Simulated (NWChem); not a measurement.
# CH4O (methanol): CAM-B3LYP/def2-SVP

Aim: the vertical ionisation energy of CH4O (methanol) at CAM-B3LYP/def2-SVP, from 2 runs. 

The calculation is run with NWChem 7.3.0.

8 further runs of the same task are left out: 8 set aside as unsound or not needed.

**Measured values to compare with.**

NIST CCCBDB quotes, for the gas: vertical ionisation energy 10.96 eV.

The results are compared with them further down.

**1. The structure to begin with**

CH4O has 6 atoms, charge 0, and is taken as a singlet. As SMILES, `CO`. Geometry: relaxed at PBE0-D4/def2-TZVP.

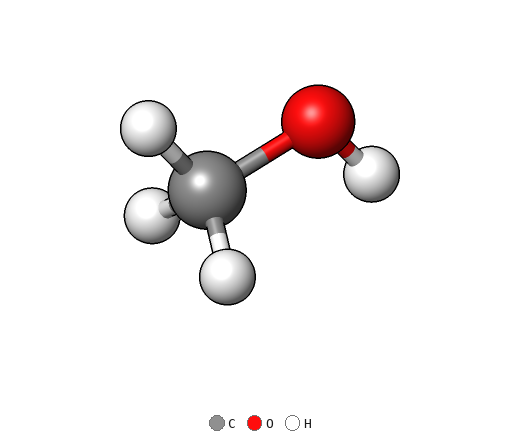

The structure, seen from a chosen angle (carbon grey, oxygen red, hydrogen white).

**2. A single-point energy at CAM-B3LYP/def2-SVP**

Contents of sp.nw:

```
start sp
memory 2200 mb

geometry units angstrom noautosym nocenter noautoz
  C     -0.088400    -0.207400    -0.275700
  O     -0.165000     0.316500     1.030100
  H     -0.864700    -0.968400    -0.360900
  H      0.878800    -0.683600    -0.479200
  H     -0.272700     0.554400    -1.043400
  H      0.512100     0.988500     1.129100
end

basis spherical bse
  * library def2-SVP
end

dft
  xc xcamb88 1.00 lyp 0.81 vwn_5 0.19 hfexch 1.00
  cam 0.33 cam_alpha 0.19 cam_beta 0.46
  grid fine
  convergence energy 0.01
  direct
  iterations 100
  mulliken
  print low
end

task dft
```

The run is started by

```
nwchem sp.nw > sp.out
```

Log:

```text
[...]
 d= 0,ls=0.0,diis     1   -115.5410160633 -1.56D+02  1.25D-02  3.35D-01     0.6
[...]
 d= 0,ls=0.0,diis     7   -115.5776393401 -9.91D-08  2.34D-06  4.88D-09     3.3
         Total DFT energy =     -115.577639340076
      One electron energy =     -237.194314073941
           Coulomb energy =       96.617779522086
    Exchange-Corr. energy =      -15.459110325254
 Nuclear repulsion energy =       40.458005537033
[...]
      Total Density - Mulliken Population Analysis
     ---------------------------------------------
    Atom       Charge   Shell Charges
 -----------   ------   -------------------------------------------------------
    1 C    6     5.85   1.98  0.89  0.12  2.08  0.72  0.06
    2 O    8     8.34   1.99  1.07  0.66  2.89  1.71  0.01
    3 H    1     0.98   0.75  0.21  0.02
    4 H    1     1.00   0.75  0.23  0.02
    5 H    1     1.00   0.75  0.23  0.02
    6 H    1     0.84   0.69  0.08  0.07
[...]
```

Run time: 3.9 s. Hardware: 1 thread of Intel Xeon 6975P-C (Granite Rapids), shared host; peak memory 0.11 GiB.

**3. The doublet cation, same level**

Contents of ch4o.nw:

```
start ch4o
title "CH4O energy"
memory total 2200 mb
charge 1
geometry noautosym nocenter noautoz
  C     -0.088400    -0.207400    -0.275700
  O     -0.165000     0.316500     1.030100
  H     -0.864700    -0.968400    -0.360900
  H      0.878800    -0.683600    -0.479200
  H     -0.272700     0.554400    -1.043400
  H      0.512100     0.988500     1.129100
end
basis spherical bse
  C library def2-SVP
  O library def2-SVP
  H library def2-SVP
end
dft
  xc xcamb88 1.00 lyp 0.81 vwn_5 0.19 hfexch 1.00
  cam 0.33 cam_alpha 0.19 cam_beta 0.46
  mult 2
  grid fine
  convergence energy 0.01
  direct
  maxiter 100
  mulliken
  print low
end
task dft energy
```

The run is started by

```
nwchem ch4o.nw > ch4o.out
```

Log:

```text
[...]
 d= 0,ls=0.0,diis     1   -114.9817941560 -1.55D+02  1.37D-02  4.16D-01     0.7
[...]
 d= 0,ls=0.0,diis    10   -115.1819742807 -3.68D-07  5.17D-06  2.23D-08     5.9
[...]
         Total DFT energy =     -115.181974280712
      One electron energy =     -230.698552279930
           Coulomb energy =       90.126350790819
    Exchange-Corr. energy =      -15.067778328634
 Nuclear repulsion energy =       40.458005537033
[...]
      Total Density - Mulliken Population Analysis
     ---------------------------------------------
    Atom       Charge   Shell Charges
 -----------   ------   -------------------------------------------------------
    1 C    6     5.95   1.99  0.92  0.17  2.10  0.73  0.05
    2 O    8     7.89   1.99  1.15  0.63  2.77  1.34  0.01
    3 H    1     0.84   0.71  0.11  0.02
    4 H    1     0.80   0.68  0.10  0.03
    5 H    1     0.80   0.68  0.10  0.03
    6 H    1     0.72   0.64  0.02  0.07
[...]
      <S2> =      0.7543 (Exact =     0.7500)
[...]
```

It took 6.6 s on 1 thread of Intel Xeon 6975P-C (Granite Rapids), shared host; peak memory 0.11 GiB.

**4. Outcome**

Level: CAM-B3LYP/def2-SVP.

| quantity | value |
| --- | --- |
| singlet CH4O: total energy | -115.57764 Eh |
| doublet cation: total energy | -115.18197 Eh |
| doublet cation: ⟨S²⟩ | 0.754 |
| vertical ionisation energy (to the doublet cation) | 10.767 eV |

In words: The vertical ionisation energy comes to 10.77 eV (1039 kJ/mol). The measured vertical value is 10.96 eV (NIST CCCBDB): this level is 0.19 eV (1.8 %) too low. Mulliken charges (singlet CH4O) run from -0.34 on O2 to +0.16 on H6.
